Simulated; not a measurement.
# Which transitions make the dielectric constant of AgBr?

AgBr, cubic, space group Fm3̄m (No. 225), with a = 5.740 Å. The response was computed with PBE, for independent particles, on a mesh of 10 × 10 × 10 k-points, with Gaussian lines of 0.74 eV full width.

By the Kramers–Kronig relation, ε₂ at all energies fixes ε₁ at zero, which with the ions held still is ε∞.

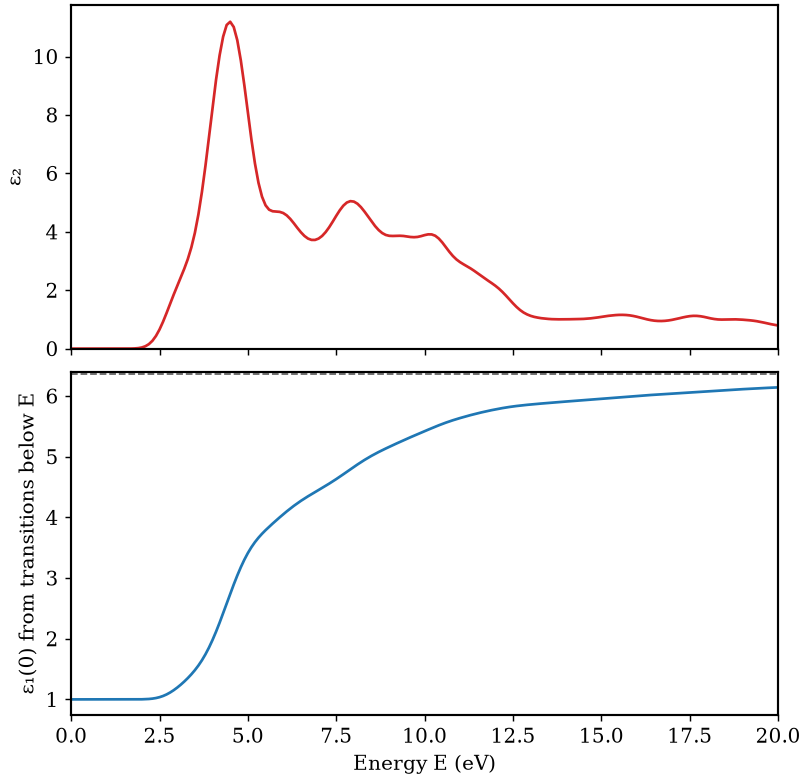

The lower curve adds up the transitions by ε₁(0) = 1 + (2/π) ∫ ε₂(E)/E dE, from zero to the energy on the axis. The dashed line marks where the run's own curve of ε₁ starts, 6.36. Transitions to still higher bands, which that curve lacks, take ε∞ to 6.44. Half of what exceeds 1 is reached at 5.3 eV; transitions above 8 eV add 1.61. The integral ends at 6.14, so a small part comes from transitions beyond the plot. Weighted with E instead of 1/E, the same integral counts electrons: up to 20 eV it comes to 9.4 electrons for each AgBr.

Local fields, left out here, as a rule lower ε∞. The attraction between electron and hole is left out; it would move strength to lower energies. PBE as a rule gives too small a gap, and with it too large a dielectric constant.

The run (SCF and optical response, PBE, AgBr, 2 atoms, k-mesh 4×4×4, cutoff 420 eV, dense mesh 10×10×10) took 1.6 s on 16 threads of Arm Neoverse V2, shared host.
